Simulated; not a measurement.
# HgI2: the cell at several levels of theory

Cell and atoms of HgI2, database structure are relaxed in turn with PBE-D3(BJ), r2SCAN+rVV10 and PBE-D4.

Code: an electronic-structure code. PAW datasets, plane waves, zero pressure. The values are computed, spin-unpolarised, and not measurements.

### Step 1. Starting point

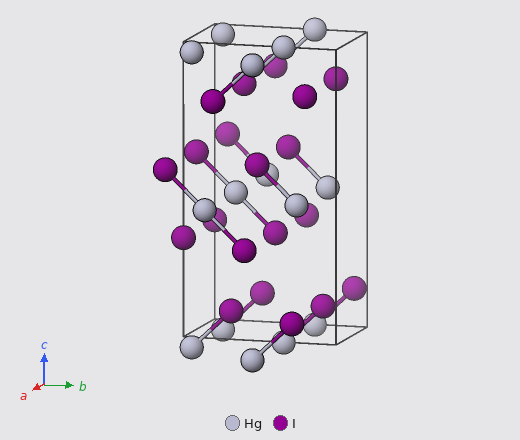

View slightly off an axis; mercury light grey, iodine purple. 2×1×1 conventional cells are drawn.

As a file:

```cif
data_structure
_symmetry_space_group_name_H-M 'Cmc2_1'
_symmetry_Int_Tables_number 36
_cell_length_a 4.9659
_cell_length_b 7.4534
_cell_length_c 13.9967
_cell_angle_alpha 90.000
_cell_angle_beta 90.000
_cell_angle_gamma 90.000
_cell_volume 518.06
loop_
_atom_site_label
_atom_site_type_symbol
_atom_site_symmetry_multiplicity
_atom_site_Wyckoff_symbol
_atom_site_fract_x
_atom_site_fract_y
_atom_site_fract_z
_atom_site_occupancy
Hg1 Hg 4 a 0.50000 0.15651 0.99875 1
I1 I 4 a 0.50000 0.10265 0.36890 1
I2 I 4 a 0.50000 0.58497 0.62906 1
```

### Step 2. Relaxing with PBE-D3(BJ)

The input, input.yaml:

```yaml
crystal:
  lattice:
    - [2.4829535898, -3.7267040682, 0.0]
    - [2.4829535898, 3.7267040682, 0.0]
    - [0.0, 0.0, 13.99665609]
  atoms:
    - { symbol: Hg, position: [0.65651012, 0.34348988, 0.00125448] }
    - { symbol: Hg, position: [0.34348988, 0.65651012, 0.50125448] }
    - { symbol: I, position: [0.6026478, 0.3973522, 0.63110347] }
    - { symbol: I, position: [0.3973522, 0.6026478, 0.13110347] }
    - { symbol: I, position: [0.08497215, 0.91502785, 0.37094305] }
    - { symbol: I, position: [0.91502785, 0.08497215, 0.87094305] }
kpoints:
  mp_grid: { grid: [6, 6, 2] }
hamiltonian:
  xc: pbe
  dispersion: d3bj
scf:
  occupations: { method: fermi_dirac, width: 0.02 }
relax:
  f_tol: 0.005
  cell: {}
```

The run is started by

```console
$ dft run input.yaml --threads 2 --pin off --max-ram 18432MiB --backend cpu --events-out ev --progress --plain --runs-dir out
```

Standard output:

```text
Engine: dft, x86_64-unknown-linux-gnu
Pseudopotentials: kind: paw
Pseudopotential: Hg, paw, valence charge 20, recommended cutoff 420 eV (normal), Hg.paw
Pseudopotential: I, paw, valence charge 17, recommended cutoff 420 eV (normal), I.paw
Functional definition: PBE
  parameter kappa = 0.804
  parameter beta = 0.06672455060314922
  exchange = pbe_x(kappa = kappa, mu = beta*pi^2/3)
  correlation = pbe_c(beta = beta)
Crystal: 6 atoms, lattice volume = 259.029 Å³
Basis set: ecut = 420 eV, 5095 PW (Γ), exchange–correlation on 60×60×192 points (8 copies of the dense FFT grid, shifted against one another)
Bands: 65, of which v1, the nominal top of the filled ones, is band 54 counted from 1 (53 counted from 0)
Symmetry: 4 space group operations
Space group: Cmc21 (ITA 36), of the structure as read, at distance tolerance 6.4e-5 Å
k-points: 26 of 72
Non-local potential: Hg, projectors of the file, l = 0: 3, l = 1: 2, l = 2: 2, l = 3: 1
Non-local potential: I, projectors of the file, l = 0: 2, l = 1: 2, l = 2: 2, l = 3: 2
PAW form: soft (Blöchl's): semilocal exchange-correlation on the pseudo side does not see the compensation charge
PAW one-centre angular grid: Hg, 590 points (default); XC on 64 Gauss nodes
PAW one-centre angular grid: I, 590 points (default); XC on 64 Gauss nodes
Initial density: superposition of atomic densities (neutral atoms: chi_scale 0, normalization atom), corrected by the library's trained network
Initial wavefunctions: pseudopotential atomic-orbital guess
Functional: x = pbe(κ = 0.804, μ = 0.2195149727645171), c = pbe(β = 0.06672455060314922)
SCF iter   1: F=—  HF=-57681.939302 eV  |F-HF|=—  |Δ(HF+E_count)|=         —  Δρ=8.07e-4  dr2=2.69e-3  ethr=1.77e-3  ⟨swp⟩=8.5  Hψ=7467  notcnv=0  defer=5
preconditioner: auto → Resta (q_TF=auto, 2.358 Å⁻¹)  ε∞=3.5  [insulator: Δε(μ)=2.161 eV  Ē_g=10.501 eV  σ=0.020 eV  W_gap=1.00  n_scr=60 (ndim 8)  ℏωp=16.6 eV  f_vac=0.202  D(μ)=0.00/eV (n_scr^D=0)  ε∞_Penn≈3.5]
SCF iter   2: F=—  HF=-57681.943000 eV  |F-HF|=—  |Δ(HF+E_count)|=   3.70e-3  Δρ=4.85e-4  dr2=7.61e-4  ethr=2.49e-6  ⟨swp⟩=3.6  Hψ=4007  notcnv=0  defer=118
SCF iter   3: F=—  HF=-57681.943100 eV  |F-HF|=—  |Δ(HF+E_count)|=   9.96e-5  Δρ=2.94e-4  dr2=2.17e-4  ethr=7.05e-7  ⟨swp⟩=2.0  Hψ=1721  notcnv=0  defer=118
SCF iter   4: F=—  HF=-57681.943269 eV  |F-HF|=—  |Δ(HF+E_count)|=   1.69e-4  Δρ=4.93e-5  dr2=1.45e-5  ethr=2.01e-7  ⟨swp⟩=2.0  Hψ=2279  notcnv=0  defer=118
SCF iter   5: F=—  HF=-57681.943297 eV  |F-HF|=—  |Δ(HF+E_count)|=   2.87e-5  Δρ=2.84e-5  dr2=6.55e-6  ethr=1.34e-8  ⟨swp⟩=2.0  Hψ=1831  notcnv=0  defer=118
SCF iter   6: F=—  HF=-57681.943297 eV  |F-HF|=—  |Δ(HF+E_count)|=   1.31e-7  Δρ=6.61e-6  dr2=2.68e-7  ethr=6.07e-9  ⟨swp⟩=2.0  Hψ=1881  notcnv=0  defer=118
SCF iter   7: F=-57681.943298 eV  HF=-57681.943298 eV  |F-HF|=1.16e-8  |Δ(HF+E_count)|=   1.20e-7  Δρ=1.67e-6  dr2=1.11e-8  ethr=9.26e-11  ⟨swp⟩=5.0  Hψ=5529  notcnv=0
SCF 1 converged in 7 iterations: F = -57681.943298 eV  dr2 = 1.11e-8
relax step   1: F+E_penalty+E_count = -57681.94329755 eV  Δ(F+E_penalty+E_count) = +0.000e0 eV  max|allowed force component| = 8.957e-2 eV/Å  Δτ_max = 0.0000 Å  P = -0.395 GPa  Ω = 259.029 Å³  (7 SCF iters, dr2 threshold 1.00e-7 eV, accepted)
Crystal: 6 atoms, lattice volume = 240.577 Å³
Basis set: ecut = 420 eV, 4705 PW (Γ), exchange–correlation on 60×60×192 points (8 copies of the dense FFT grid, shifted against one another)
Initial density: handed on by an earlier stage of this run
Initial wavefunctions: those handed on with the density
iter 1 solved again at ethr=8.41e-5 eV; its pass at ethr=3.10e-3 eV (dr2=9.08e-2 eV) is discarded
SCF iter   1: F=—  HF=-57682.019087 eV  |F-HF|=—  |Δ(HF+E_count)|=         —  Δρ=4.90e-3  dr2=9.17e-2  ethr=8.41e-5  ⟨swp⟩=3.9  Hψ=8082  notcnv=0
preconditioner: auto → Resta (q_TF=auto, 2.387 Å⁻¹)  ε∞=3.6  [insulator: Δε(μ)=1.834 eV  Ē_g=10.607 eV  σ=0.020 eV  W_gap=1.00  n_scr=52 (ndim 8)  ℏωp=17.3 eV  f_vac=0.154  D(μ)=0.00/eV (n_scr^D=0)  ε∞_Penn≈3.6]
SCF iter   2: F=—  HF=-57681.998885 eV  |F-HF|=—  |Δ(HF+E_count)|=   2.02e-2  Δρ=2.27e-3  dr2=8.56e-3  ethr=8.41e-5  ⟨swp⟩=4.3  Hψ=3474  notcnv=0
SCF iter   3: F=—  HF=-57681.998015 eV  |F-HF|=—  |Δ(HF+E_count)|=   8.70e-4  Δρ=8.16e-4  dr2=8.33e-4  ethr=7.93e-6  ⟨swp⟩=2.8  Hψ=2294  notcnv=0
SCF iter   4: F=—  HF=-57681.998198 eV  |F-HF|=—  |Δ(HF+E_count)|=   1.83e-4  Δρ=1.41e-4  dr2=6.32e-5  ethr=7.72e-7  ⟨swp⟩=2.0  Hψ=2234  notcnv=0
SCF iter   5: F=—  HF=-57681.998222 eV  |F-HF|=—  |Δ(HF+E_count)|=   2.41e-5  Δρ=4.87e-5  dr2=7.10e-6  ethr=5.85e-8  ⟨swp⟩=2.0  Hψ=2286  notcnv=0
SCF iter   6: F=—  HF=-57681.998231 eV  |F-HF|=—  |Δ(HF+E_count)|=   8.99e-6  Δρ=1.79e-5  dr2=8.87e-7  ethr=6.57e-9  ⟨swp⟩=2.0  Hψ=2886  notcnv=0
SCF iter   7: F=-57681.998232 eV  HF=-57681.998232 eV  |F-HF|=1.14e-7  |Δ(HF+E_count)|=   1.47e-6  Δρ=3.50e-6  dr2=3.75e-8  ethr=5.56e-10  ⟨swp⟩=5.0  Hψ=5532  notcnv=0
SCF 2 converged in 7 iterations: F = -57681.998232 eV  dr2 = 3.75e-8
relax step   2: F+E_penalty+E_count = -57681.99823244 eV  Δ(F+E_penalty+E_count) = -5.493e-2 eV  max|allowed force component| = 5.687e-2 eV/Å  Δτ_max = 0.0933 Å  P = -0.073 GPa  Ω = 240.577 Å³  energy of the carried Pulay correction = +2.592e-3 eV  (7 SCF iters, dr2 threshold 6.00e-7 eV, accepted)
Crystal: 6 atoms, lattice volume = 232.797 Å³
Basis set: ecut = 420 eV, 4527 PW (Γ), exchange–correlation on 60×60×192 points (8 copies of the dense FFT grid, shifted against one another)
iter 1 solved again at ethr=3.36e-5 eV; its pass at ethr=3.10e-3 eV (dr2=3.63e-2 eV) is discarded
SCF iter   1: F=—  HF=-57682.016027 eV  |F-HF|=—  |Δ(HF+E_count)|=         —  Δρ=5.24e-3  dr2=3.82e-2  ethr=3.36e-5  ⟨swp⟩=4.0  Hψ=8706  notcnv=0
preconditioner: auto → Resta (q_TF=auto, 2.400 Å⁻¹)  ε∞=3.7  [insulator: Δε(μ)=1.699 eV  Ē_g=10.628 eV  σ=0.020 eV  W_gap=1.00  n_scr=52 (ndim 8)  ℏωp=17.5 eV  f_vac=0.139  D(μ)=0.00/eV (n_scr^D=0)  ε∞_Penn≈3.7]
SCF iter   2: F=—  HF=-57682.007294 eV  |F-HF|=—  |Δ(HF+E_count)|=   8.73e-3  Δρ=2.51e-3  dr2=5.67e-3  ethr=3.36e-5  ⟨swp⟩=3.0  Hψ=2824  notcnv=0
SCF iter   3: F=—  HF=-57682.006998 eV  |F-HF|=—  |Δ(HF+E_count)|=   2.95e-4  Δρ=6.12e-4  dr2=3.94e-4  ethr=5.25e-6  ⟨swp⟩=2.0  Hψ=2549  notcnv=0
SCF iter   4: F=—  HF=-57682.007114 eV  |F-HF|=—  |Δ(HF+E_count)|=   1.15e-4  Δρ=1.07e-4  dr2=3.47e-5  ethr=3.65e-7  ⟨swp⟩=2.4  Hψ=2844  notcnv=0
SCF iter   5: F=—  HF=-57682.007153 eV  |F-HF|=—  |Δ(HF+E_count)|=   3.95e-5  Δρ=3.43e-5  dr2=4.68e-6  ethr=3.22e-8  ⟨swp⟩=2.0  Hψ=2316  notcnv=0
SCF iter   6: F=—  HF=-57682.007159 eV  |F-HF|=—  |Δ(HF+E_count)|=   5.51e-6  Δρ=1.52e-5  dr2=5.26e-7  ethr=4.33e-9  ⟨swp⟩=2.0  Hψ=2770  notcnv=0
SCF iter   7: F=-57682.007160 eV  HF=-57682.007159 eV  |F-HF|=1.08e-7  |Δ(HF+E_count)|=   6.58e-7  Δρ=3.66e-6  dr2=4.48e-8  ethr=2.84e-10  ⟨swp⟩=5.0  Hψ=5462  notcnv=0
SCF 3 converged in 7 iterations: F = -57682.007160 eV  dr2 = 4.48e-8
relax step   3: F+E_penalty+E_count = -57682.00715954 eV  Δ(F+E_penalty+E_count) = -8.927e-3 eV  max|allowed force component| = 7.607e-2 eV/Å  Δτ_max = 0.0961 Å  P = +0.236 GPa  Ω = 232.797 Å³  energy of the carried Pulay correction = +3.743e-3 eV  (7 SCF iters, dr2 threshold 3.07e-7 eV, accepted)
[... 11 lines left out ...]
relax step   4: F+E_penalty+E_count = -57681.99614506 eV  Δ(F+E_penalty+E_count) = +1.101e-2 eV  max|allowed force component| = 2.186e-1 eV/Å  Δτ_max = 0.1049 Å  P = -0.643 GPa  Ω = 231.951 Å³  energy of the carried Pulay correction = +3.870e-3 eV  (6 SCF iters, dr2 threshold 6.00e-7 eV, rejected (line search))
[... 14 lines left out ...]
relax step   5: F+E_penalty+E_count = -57682.01377022 eV  Δ(F+E_penalty+E_count) = -6.611e-3 eV  max|allowed force component| = 1.670e-2 eV/Å  Δτ_max = 0.0503 Å  P = +0.010 GPa  Ω = 233.058 Å³  energy of the carried Pulay correction = +3.703e-3 eV  (9 SCF iters, accepted)
[... 13 lines left out ...]
relax step   6: F+E_penalty+E_count = -57682.01916718 eV  Δ(F+E_penalty+E_count) = -5.397e-3 eV  max|allowed force component| = 9.950e-3 eV/Å  Δτ_max = 0.0940 Å  P = -0.038 GPa  Ω = 233.130 Å³  energy of the carried Pulay correction = +3.693e-3 eV  (8 SCF iters, dr2 threshold 2.99e-8 eV, accepted)
[... 11 lines left out ...]
relax step   7: F+E_penalty+E_count = -57682.01956019 eV  Δ(F+E_penalty+E_count) = -3.930e-4 eV  max|allowed force component| = 3.820e-2 eV/Å  Δτ_max = 0.0313 Å  P = +0.117 GPa  Ω = 231.404 Å³  energy of the carried Pulay correction = +3.953e-3 eV  (7 SCF iters, dr2 threshold 7.50e-9 eV, accepted)
[... 11 lines left out ...]
relax step   8: F+E_penalty+E_count = -57682.02026622 eV  Δ(F+E_penalty+E_count) = -7.060e-4 eV  max|allowed force component| = 3.019e-3 eV/Å  Δτ_max = 0.0175 Å  P = +0.002 GPa  Ω = 232.066 Å³  energy of the carried Pulay correction = +3.853e-3 eV  (6 SCF iters, dr2 threshold 9.12e-8 eV, accepted)
[... 12 lines left out ...]
relax step   9: F+E_penalty+E_count = -57682.02029429 eV  Δ(F+E_penalty+E_count) = -2.808e-5 eV  max|allowed force component| = 6.970e-4 eV/Å  Δτ_max = 0.0081 Å  P = +0.001 GPa  Ω = 232.018 Å³  energy of the carried Pulay correction = +3.860e-3 eV  (8 SCF iters, accepted)
Initial wavefunctions: pseudopotential atomic-orbital guess (no wavefunctions were taken with the density)
iter 1 solved again at ethr=1.22e-6 eV; its pass at ethr=3.10e-3 eV (dr2=1.32e-3 eV) is discarded
SCF iter   1: F=—  HF=-57682.016292 eV  |F-HF|=—  |Δ(HF+E_count)|=         —  Δρ=1.63e-4  dr2=8.75e-6  ethr=1.22e-6  ⟨swp⟩=4.2  Hψ=12006  notcnv=0
preconditioner: auto → Resta (q_TF=auto, 2.402 Å⁻¹)  ε∞=3.8  [insulator: Δε(μ)=1.705 eV  Ē_g=10.595 eV  σ=0.020 eV  W_gap=1.00  n_scr=52 (ndim 8)  ℏωp=17.6 eV  f_vac=0.133  D(μ)=0.00/eV (n_scr^D=0)  ε∞_Penn≈3.8]
SCF iter   2: F=—  HF=-57682.016730 eV  |F-HF|=—  |Δ(HF+E_count)|=   4.37e-4  Δρ=8.17e-5  dr2=2.00e-6  ethr=8.11e-9  ⟨swp⟩=2.0  Hψ=2885  notcnv=0
SCF iter   3: F=—  HF=-57682.016801 eV  |F-HF|=—  |Δ(HF+E_count)|=   7.10e-5  Δρ=1.26e-5  dr2=5.45e-8  ethr=1.86e-9  ⟨swp⟩=2.0  Hψ=3086  notcnv=0
SCF iter   4: F=—  HF=-57682.016802 eV  |F-HF|=—  |Δ(HF+E_count)|=   1.23e-6  Δρ=9.49e-7  dr2=7.37e-10  ethr=5.05e-11  ⟨swp⟩=2.0  Hψ=3042  notcnv=0
SCF iter   5: F=—  HF=-57682.016802 eV  |F-HF|=—  |Δ(HF+E_count)|=   1.17e-9  Δρ=2.44e-7  dr2=7.83e-11  ethr=1.00e-12  ⟨swp⟩=5.0  Hψ=5916  notcnv=0
SCF iter   6: F=-57682.016802 eV  HF=-57682.016802 eV  |F-HF|=7.28e-12  |Δ(HF+E_count)|=  1.38e-10  Δρ=4.34e-8  dr2=3.86e-12  ethr=1.00e-12  ⟨swp⟩=4.5  Hψ=5310  notcnv=0
SCF 10 converged in 6 iterations: F = -57682.016802 eV  dr2 = 3.86e-12
relax step  10: F+E_penalty+E_count = -57682.01680202 eV  Δ(F+E_penalty+E_count) = +3.492e-3 eV  max|allowed force component| = 6.954e-4 eV/Å  Δτ_max = 0.0000 Å  P = -0.002 GPa  Ω = 232.018 Å³  stress off target by 7.10e-3 GPa  SCF on the basis re-selected at this cell (its energy is not comparable with the rows above)  (6 SCF iters)
basis re-selected at this cell: Δ(F+E_penalty+E_count) = +3.492e-3 eV, ΔP = -0.003 GPa vs the last step (what re-selecting the basis moved, of the pressure what is left beyond the Pulay correction that the steps carried, after the strain that the cell walked since its last selection, with what the two solves' SCF thresholds leave and, on support functions, any second-order correction that the steps lacked; it is no measure of the basis error at this ecutwfc). This SCF's stress stands 7.10e-3 GPa from its target on what of the cell is left free (relax.cell.stress_tol is 5.00e-2 GPa) and its largest allowed force component is 6.95e-4 eV/Å (relax.f_tol is 5.00e-3 eV/Å): within both
SCF converged after 6 iterations
Free energy (F): -57682.016802 eV
Harris-Foulkes:  -57682.016802 eV  (|F-HF|=7.28e-12)
Internal energy: -57682.016802 eV  (E = F + TS)
E sigma→0 (E₀):  -57682.016802 eV
Fermi energy:    6.674898 eV
--- Per-component energies (eV) ---
  E_band       = -2589.261533
  E_kinetic    = 1960.164564
  E_local      = -15526.164965  (includes V_loc(G=0)·N_el)
  E_nonlocal   = -218.016170
  E_hartree    = 7387.867515
  E_xc         = -950.747287
  E_vxc        = -1035.616872  (∫ρ·V_xc dr)
  E_paw        = -39152.177533  (= ΣΔE_a)
  E_vpaw       = -2545.364911  (= ΣTr[D̂ρ^β])
  E_aug_tail   = 0.001830  (compensation charges beyond the density's cutoff)
  E_ewald      = -11181.074009
  E_disp       = -1.870747  (pairwise vdW)
  E_smearing   = -0.000000  (= −TS)
  E_closure    = -0.000000  (closes the sum)
  Σ components = -57682.016802   (vs F -57682.016802, Δ=0.00e0)
--- Forces (eV/Å), atoms counted from 1 ---
  atom   1  Hg     0.00000000     0.00069543    -0.00013715
  atom   2  Hg     0.00000000    -0.00069543    -0.00013715
  atom   3  I      0.00000000     0.00041163    -0.00007241
  atom   4  I      0.00000000    -0.00041163    -0.00007241
  atom   5  I      0.00000000     0.00019953     0.00020958
  atom   6  I      0.00000000    -0.00019953     0.00020958
  max |Σ_I F_I| component: 2.97e-8 eV/Å
--- Stress (GPa, compression-positive) ---
       -0.007101       0.000000      -0.000000
        0.000000       0.001837       0.000000
       -0.000000       0.000000      -0.000788
  P = ⅓ Tr σ = -0.0020 GPa (-0.020 kbar)
--- Relaxed structure (9 steps of the walk, 8 accepted, 1 SCFs on fresh bases) ---
  F+E_penalty+E_count = -57682.01680202 eV   max|allowed force component| = 6.954e-4 eV/Å   (the final SCF, on the basis selected at the relaxed cell)
  cell:  # Å, volume = 232.0184 Å³
    - [2.279395223600872, -3.749940793841045, 1.5480173374350345e-17]
    - [2.279395223600872, 3.749940793841045, 1.5480173374350314e-17]
    - [8.726327540894916e-17, -6.049954208860124e-32, 13.57213940720265]
  atoms:
    - { symbol: Hg, position: [0.6507514949258787, 0.3492485050741213, 0.0013059619534848425] }
    - { symbol: Hg, position: [0.3492485050741213, 0.6507514949258787, 0.5013059619534849] }
    - { symbol: I, position: [0.6086086431082403, 0.3913913568917598, 0.6372451223738013] }
    - { symbol: I, position: [0.3913913568917598, 0.6086086431082403, 0.1372451223738013] }
    - { symbol: I, position: [0.09044505601011714, 0.9095549439898829, 0.36474991567271375] }
    - { symbol: I, position: [0.9095549439898829, 0.09044505601011714, 0.8647499156727138] }
```

Run time: 1.7 min. Hardware: 2 threads of AMD EPYC 7R13 (Zen 3), shared host; peak memory 0.83 GiB.

The steps:

| step | energy change (meV/atom) | largest force (eV/Å) | pressure (GPa) | volume (Å³/atom) |
| --- | --- | --- | --- | --- |
| 1 | 0.0 | 0.0896 | -0.40 | 43.171 |
| 2 | -9.2 | 0.0569 | -0.07 | 40.096 |
| 3 | -10.6 | 0.0761 | 0.24 | 38.800 |
| 4* | -8.8 | 0.2186 | -0.64 | 38.658 |
| 5 | -11.7 | 0.0167 | 0.01 | 38.843 |
| 6 | -12.6 | 0.0100 | -0.04 | 38.855 |
| 7 | -12.7 | 0.0382 | 0.12 | 38.567 |
| 8 | -12.8 | 0.0030 | 0.00 | 38.678 |
| 9 | -12.8 | 0.0007 | 0.00 | 38.670 |
| 10 | -12.3 | 0.0007 | 0.00 | 38.670 |

A star marks a trial step that the optimiser took back.

Step 10 solves the same cell on a plane-wave basis chosen anew, so the energy can jump there without a move.

The table lists every geometry solved, with passes on a fresh basis, whose energies don't compare exactly with the rows above.

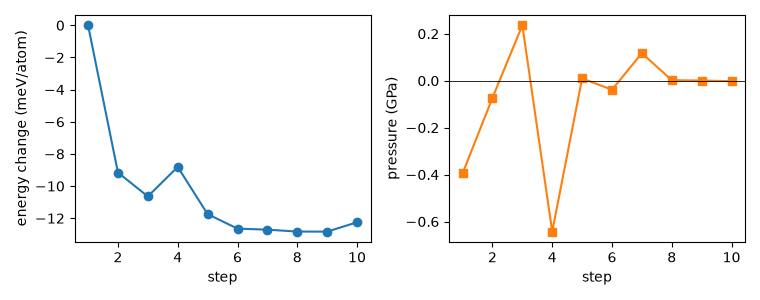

How energy and pressure fell into place.

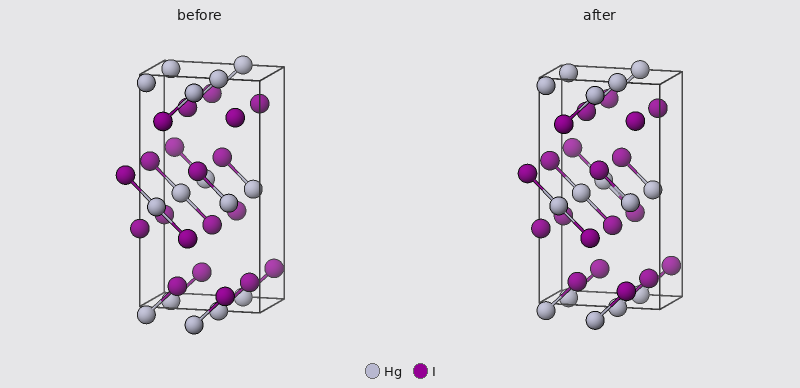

The cell before (left) and after (right), drawn at the same scale.

```
                       before   after    change
                a (Å)   4.966   4.559   -8.20 %
                b (Å)   7.453   7.500   +0.62 %
                c (Å)  13.997  13.572   -3.03 %
     volume (Å³/atom)  43.171  38.670  -10.43 %
shortest distance (Å)   2.652   2.681   +1.08 %
          space group  Cmc2_1  Cmc2_1      same
```

(Part 1 of 2 ends here.)
